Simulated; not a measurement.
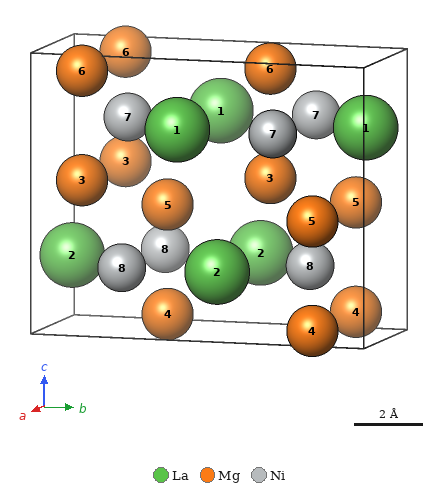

Figure 1. The structure (spheres-only view of the cell 2 times as large as that of the calculation, set on its symmetry axes, seen slightly off an axis; atoms are numbered from 1 in the order of the input). An atom can appear more than once, as a periodic image.

# Single-point calculation of LaMg$_{2}$Ni (part 1 of 2)

System: LaMg$_{2}$Ni (Cmcm, 8 atoms in the cell).
Method: DFT PBEsol, scalar-relativistic, plane waves, PAW, spin-polarised.

The structure derives from an entry of the Crystallography Open Database. Figures and captions count atoms from 1; the log counts them from 0 in places.

### The input
```yaml
crystal:
  lattice:
    - [2.12032083, -5.16861438, 0.0]
    - [2.12032083, 5.16861438, 0.0]
    - [0.0, 0.0, 8.38777371]
  atoms:
    - { symbol: La, position: [0.55971, 0.44029, 0.75] }
    - { symbol: La, position: [0.44029, 0.55971, 0.25] }
    - { symbol: Mg, position: [0.8457, 0.1543, 0.5552] }
    - { symbol: Mg, position: [0.1543, 0.8457, 0.0552] }
    - { symbol: Mg, position: [0.1543, 0.8457, 0.4448] }
    - { symbol: Mg, position: [0.8457, 0.1543, 0.9448] }
    - { symbol: Ni, position: [0.27339, 0.72661, 0.75], spin: 0.8 }
    - { symbol: Ni, position: [0.72661, 0.27339, 0.25], spin: 0.8 }
basis:
  ecutwfc: 420
kpoints:
  mp_grid: { grid: [6, 6, 2] }
hamiltonian:
  xc: pbesol
scf:
  occupations: { method: gaussian, width: 0.1 }
  lower_state_search: "off"
output:
  forces: true
  stress: true
  eigenvalues: true
  populations: true
magnetization:
  spin_polarized: true
```

Launch command:
```bash
dft run input.yaml --threads 8 --pin off --max-ram 14336MiB --backend cpu --events-out ev --progress --plain --runs-dir out
```

### Output
```
La: projections on atomic orbitals take those of the free atom [Kr 4d10] 4f0 5s2 5p6 5d1 6s2, of charge +0.00 (hamiltonian.pseudopotentials.projection_atoms); the dataset's partial waves leave at most 1.9e-5 of an orbital's norm unspanned inside its sphere
Engine: dft, x86_64-unknown-linux-gnu
Pseudopotentials: kind: paw
Pseudopotential: La, paw, valence charge 11, recommended cutoff 420 eV (normal), La.paw
Pseudopotential: Mg, paw, valence charge 10, recommended cutoff 420 eV (normal), Mg.paw
Pseudopotential: Ni, paw, valence charge 18, recommended cutoff 420 eV (normal), Ni.paw
Functional definition: PBEsol
  exchange = pbesol_x
  correlation = pbesol_c
Crystal: 8 atoms, lattice volume = 183.845 Å³
Basis set: ecut = 420 eV, 3623 PW (Γ), exchange–correlation on 80×80×120 points (8 copies of the dense FFT grid, shifted against one another)
Bands: 60, of which v1, the nominal top of the filled ones, is band 49 counted from 1 (48 counted from 0)
Symmetry: 8 space group operations
Space group: Cmcm (ITA 63), of the structure as read, at distance tolerance 5.7e-5 Å
Magnetic group: BNS 63.457 (UNI 555), of the structure as read, at distance tolerance 5.7e-5 Å
k-points: 26 of 72
Non-local potential: La, projectors of the file, l = 0: 3, l = 1: 2, l = 2: 2, l = 3: 3
Non-local potential: Mg, projectors of the file, l = 0: 3, l = 1: 2, l = 2: 1
Non-local potential: Ni, projectors of the file, l = 0: 3, l = 1: 2, l = 2: 3, l = 3: 1
PAW form: soft (Blöchl's): semilocal exchange-correlation on the pseudo side does not see the compensation charge
PAW frozen core: La, regenerated for the run's functional, and the local potential with it (the file was generated under x = pbe(κ = 0.804, μ = 0.2195149727645171), c = pbe(β = 0.06672455060314922))
PAW frozen core: Mg, regenerated for the run's functional, and the local potential with it (the file was generated under x = pbe(κ = 0.804, μ = 0.2195149727645171), c = pbe(β = 0.06672455060314922))
PAW frozen core: Ni, regenerated for the run's functional, and the local potential with it (the file was generated under x = pbe(κ = 0.804, μ = 0.2195149727645171), c = pbe(β = 0.06672455060314922))
PAW one-centre angular grid: La, 590 points (default); XC on 64 Gauss nodes
PAW one-centre angular grid: Mg, 110 points (default); XC on 64 Gauss nodes
PAW one-centre angular grid: Ni, 590 points (default); XC on 64 Gauss nodes
Initial density: superposition of atomic densities (chi_scale 0.1, normalization cell, long waves kept (reshape's long-wave potential 0.00 eV rms))
Starting moments: Σ|m| = 1.6 μB on 2 of 8 sites
Initial wavefunctions: pseudopotential atomic-orbital guess
Functional: x = pbesol(κ = 0.804, μ = 0.12345679012345678), c = pbesol(β = 0.046)
iter 1 solved again at ethr=1.61e-3 eV; its pass at ethr=3.10e-3 eV (dr2=1.58e0 eV) is discarded
SCF iter   1: F=—  HF=-31582.368635 eV  |F-HF|=—  |Δ(HF+E_count)|=         —  Δρ=3.25e-2 (↑2.10e-2 ↓3.25e-2)  dr2=1.49e0  dr2_m=1.04e0  M=0.300 μB ∫|m|=0.636 μB  β_m=0.30  ethr=1.61e-3  ⟨swp⟩=1.0  Hψ=16059  notcnv=0
preconditioner: auto → Kerker (q_TF=auto, 2.457 Å⁻¹)  [metal: Δε(μ)=0.035 eV  Ē_g=7.159 eV  σ=0.100 eV  W_gap=0.20  n_scr=42 (ndim 8)  ℏωp=18.6 eV  f_vac=0.000  D(μ)=5.20/eV (n_scr^D=36)]
spin=Collinear: Kerker preconditioning applied to the charge; magnetization (m = ρ↑ − ρ↓) channel mixes plain (no charge-response kernel on spin).
SCF iter   2: F=—  HF=-31582.402525 eV  |F-HF|=—  |Δ(HF+E_count)|=   3.39e-2  Δρ=2.10e-2 (↑1.98e-2 ↓2.10e-2)  dr2=7.33e-1  dr2_m=6.11e-1  M=0.251 μB ∫|m|=0.578 μB  β_m=0.30  ethr=1.52e-3  ⟨swp⟩=2.9  Hψ=3871  notcnv=0  defer=2
SCF iter   3: F=—  HF=-31582.387054 eV  |F-HF|=—  |Δ(HF+E_count)|=   1.55e-2  Δρ=2.62e-2 (↑7.21e-3 ↓2.62e-2)  dr2=9.54e-1  dr2_m=4.40e-1  M=0.183 μB ∫|m|=0.442 μB  β_m=0.30  ethr=7.48e-4  ⟨swp⟩=2.7  Hψ=4518  notcnv=0  defer=49
SCF iter   4: F=—  HF=-31582.289060 eV  |F-HF|=—  |Δ(HF+E_count)|=   9.80e-2  Δρ=1.52e-2 (↑1.52e-2 ↓8.24e-3)  dr2=8.49e-2  dr2_m=2.21e-1  M=0.197 μB ∫|m|=0.430 μB  β_m=0.30  ethr=7.48e-4  ⟨swp⟩=3.2  Hψ=4904  notcnv=0  defer=254
SCF iter   5: F=—  HF=-31582.316659 eV  |F-HF|=—  |Δ(HF+E_count)|=   2.76e-2  Δρ=1.11e-2 (↑1.11e-2 ↓8.24e-3)  dr2=1.78e-2  dr2_m=1.55e-1  M=0.151 μB ∫|m|=0.364 μB  β_m=0.30  ethr=8.67e-5  ⟨swp⟩=2.1  Hψ=4627  notcnv=0  defer=259
SCF iter   6: F=—  HF=-31582.334470 eV  |F-HF|=—  |Δ(HF+E_count)|=   1.78e-2  Δρ=9.68e-3 (↑9.68e-3 ↓5.99e-3)  dr2=2.56e-2  dr2_m=1.03e-1  M=0.122 μB ∫|m|=0.317 μB  β_m=0.30  ethr=1.81e-5  ⟨swp⟩=2.0  Hψ=4137  notcnv=0  defer=259
SCF iter   7: F=—  HF=-31582.338182 eV  |F-HF|=—  |Δ(HF+E_count)|=   3.71e-3  Δρ=7.02e-3 (↑6.25e-3 ↓7.02e-3)  dr2=7.34e-4  dr2_m=7.41e-2  M=0.092 μB ∫|m|=0.265 μB  β_m=0.30  ethr=1.81e-5  ⟨swp⟩=1.5  Hψ=3239  notcnv=0  defer=259
SCF iter   8: F=—  HF=-31582.342922 eV  |F-HF|=—  |Δ(HF+E_count)|=   4.74e-3  Δρ=6.08e-3 (↑4.94e-3 ↓6.08e-3)  dr2=2.05e-3  dr2_m=5.12e-2  M=0.072 μB ∫|m|=0.226 μB  β_m=0.30  ethr=7.49e-7  ⟨swp⟩=2.0  Hψ=4456  notcnv=0  defer=259
SCF iter   9: F=—  HF=-31582.346209 eV  |F-HF|=—  |Δ(HF+E_count)|=   3.29e-3  Δρ=4.92e-3 (↑4.20e-3 ↓4.92e-3)  dr2=9.08e-4  dr2_m=3.50e-2  M=0.056 μB ∫|m|=0.193 μB  β_m=0.30  ethr=7.49e-7  ⟨swp⟩=2.0  Hψ=3657  notcnv=0  defer=259
Mixer restart at iter 9: flushing history
spin-set hold released at iteration 9 (site moments contracting): the magnetisation degrees of freedom join the quasi-Newton model from the next iteration; the mixer history was flushed
SCF iter  10: F=—  HF=-31582.348287 eV  |F-HF|=—  |Δ(HF+E_count)|=   2.08e-3  Δρ=3.99e-3 (↑3.99e-3 ↓3.55e-3)  dr2=2.40e-4  dr2_m=2.39e-2  M=0.044 μB ∫|m|=0.166 μB  β_m=0.58  ethr=7.49e-7  ⟨swp⟩=1.6  Hψ=3828  notcnv=0  defer=259
SCF iter  11: F=—  HF=-31582.370766 eV  |F-HF|=—  |Δ(HF+E_count)|=   2.25e-2  Δρ=7.94e-3 (↑5.26e-3 ↓7.94e-3)  dr2=2.50e-1  dr2_m=3.03e-3  M=0.006 μB ∫|m|=0.064 μB  β_m=0.16  ethr=2.45e-7  ⟨swp⟩=3.7  Hψ=7302  notcnv=0  defer=259  recentre
SCF iter  12: F=—  HF=-31582.351076 eV  |F-HF|=—  |Δ(HF+E_count)|=   1.97e-2  Δρ=2.45e-3 (↑2.45e-3 ↓2.25e-3)  dr2=4.47e-5  dr2_m=9.30e-3  M=0.023 μB ∫|m|=0.110 μB  β_m=0.47  ethr=2.45e-7  ⟨swp⟩=3.9  Hψ=7830  notcnv=0  defer=205
SCF iter  13: F=—  HF=-31582.352988 eV  |F-HF|=—  |Δ(HF+E_count)|=   1.91e-3  Δρ=2.74e-4 (↑2.74e-4 ↓2.07e-4)  dr2=3.14e-4  dr2_m=1.09e-5  M=-0.008 μB ∫|m|=0.016 μB  β_m=0.74  ethr=4.56e-8  ⟨swp⟩=3.1  Hψ=6545  notcnv=0  defer=203
SCF iter  14: F=—  HF=-31582.353007 eV  |F-HF|=—  |Δ(HF+E_count)|=   1.90e-5  Δρ=1.69e-4 (↑1.69e-4 ↓1.24e-4)  dr2=1.20e-4  dr2_m=2.75e-6  M=-0.005 μB ∫|m|=0.009 μB  β_m=0.86  ethr=4.56e-8  ⟨swp⟩=2.0  Hψ=3723  notcnv=0  defer=203
SCF iter  15: F=—  HF=-31582.353008 eV  |F-HF|=—  |Δ(HF+E_count)|=   9.99e-7  Δρ=4.53e-5 (↑3.18e-5 ↓4.53e-5)  dr2=8.60e-6  dr2_m=2.09e-7  M=-0.002 μB ∫|m|=0.003 μB  β_m=0.93  ethr=4.56e-8  ⟨swp⟩=2.0  Hψ=3645  notcnv=0  defer=203
SCF iter  16: F=—  HF=-31582.353008 eV  |F-HF|=—  |Δ(HF+E_count)|=   6.67e-7  Δρ=1.78e-5 (↑1.05e-5 ↓1.78e-5)  dr2=1.08e-6  dr2_m=3.71e-8  M=-0.001 μB ∫|m|=0.001 μB  β_m=0.79  ethr=8.78e-9  ⟨swp⟩=1.5  Hψ=3098  notcnv=0  defer=203
iter 17 did not close the SCF: its close was put off for a magnetic moment that had not settled (scf_convergence_deferred on its scf_iter line)
SCF iter  17: F=-31582.353008 eV  HF=-31582.353008 eV  |F-HF|=4.83e-8  |Δ(HF+E_count)|=   1.18e-8  Δρ=4.36e-6 (↑4.36e-6 ↓2.48e-6)  dr2=6.90e-8  dr2_m=3.24e-9  M=-0.000 μB ∫|m|=0.000 μB  β_m=0.89  ethr=1.02e-10  ⟨swp⟩=12.9  Hψ=16185  notcnv=0
iter 18 did not close the SCF: its close was put off for a magnetic moment that had not settled (scf_convergence_deferred on its scf_iter line)
SCF iter  18: F=-31582.353008 eV  HF=-31582.353008 eV  |F-HF|=1.90e-8  |Δ(HF+E_count)|=   8.16e-9  Δρ=2.00e-6 (↑2.00e-6 ↓1.85e-6)  dr2=2.08e-8  dr2_m=3.23e-10  M=-0.000 μB ∫|m|=0.000 μB  β_m=0.88  ethr=7.04e-11  ⟨swp⟩=2.0  Hψ=8751  notcnv=0
SCF iter  19: F=-31582.353008 eV  HF=-31582.353008 eV  |F-HF|=1.82e-11  |Δ(HF+E_count)|=  3.89e-10  Δρ=2.76e-7 (↑1.80e-7 ↓2.76e-7)  dr2=1.62e-10  dr2_m=4.64e-11  M=-0.000 μB ∫|m|=0.000 μB  ethr=2.12e-11  ⟨swp⟩=2.0  Hψ=8238  notcnv=0
WARN: the starting moments were not kept: the SCF closed with an absolute magnetisation of 3.3e-5 μB, where they sum to 1.6 μB in size (2 sites). That is at most 0.1 of that sum. Measured as dr2_m measures the in/out step, that magnetisation stands 3.6e-11 eV from none, at or under the dr2_threshold of 1.0e-7 eV: it is no larger than a step whose dr2_m would equal this threshold. The system may hold no moment; this SCF shows only that its start led to no more than that. To try another start: raise the starting moments (crystal.atoms[].spin, magnetization.per_species, magnetization.initial_magnetization, or on a non-collinear deck that types none of these the spinor_matrix: blocks that start its atoms; where the total moment is fixed, keep their sum and leave initial_magnetization as it is; typed ones take the place of any that the run laid by itself, positive ones on a crystal's lanthanoids without a Hubbard term where scf.initial_density.shell_occupations: [] is typed) or, if the notice of its spin-set hold's release reads "site moments contracting" or "site moments show no strong build", lengthen the hold (scf.mixing.spin_hold: { on: { confirm: 4 } }). Each may lead to a state that holds a moment. A second SCF, from the converged charge density, with the starting moments and any scf.initial_density.shell_occupations laid on it anew, would have followed, and was not run: the deck does not ask for one (magnetization.retry_lost_moments is false, the default). To let it run, set magnetization.retry_lost_moments: true and run the deck again, where that key's refused combinations let it; where memory then withholds it, that run's warning says so.
SCF 1 converged in 19 iterations: F = -31582.353008 eV  dr2 = 1.62e-10
  greatest PAW one-centre occupation: 1.001 electrons in one spin orbital (limit 2), on the Ni atom at site 7 (counted from 0), in its partial waves of l = 1
```

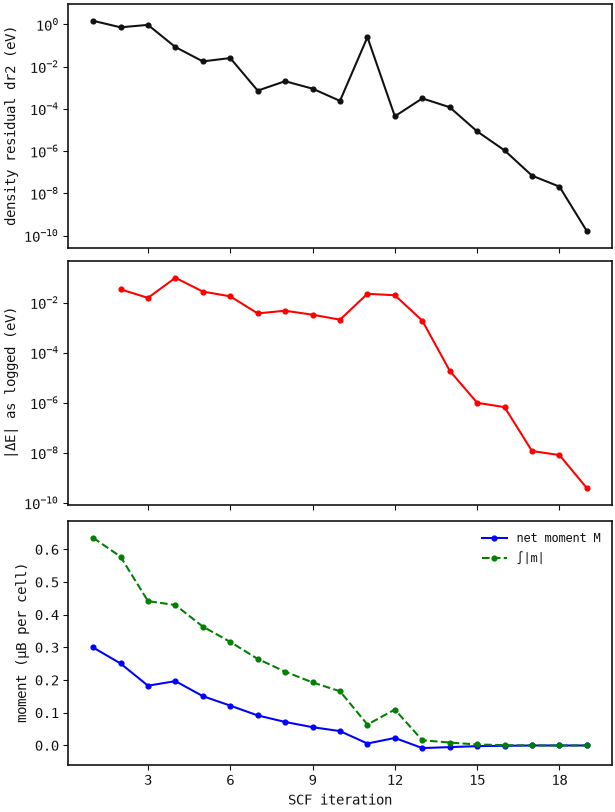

Figure 2. Convergence of the self-consistent field: density residual dr2, size of the energy change and magnetic moment against the SCF iteration. The residual falls unevenly and jumps up by a factor of two or more 3 times on the way down. The net moment goes from 0.3 to 0.0 μB per cell, and ∫|m| falls to zero.

Time and hardware: the PBEsol single point behind this (8 atoms in its input) needed 5 s of wall time on 8 threads of Intel Xeon 6975P-C (Granite Rapids), with a peak memory of 1.1 GiB. The host was shared, and the program was a development build.
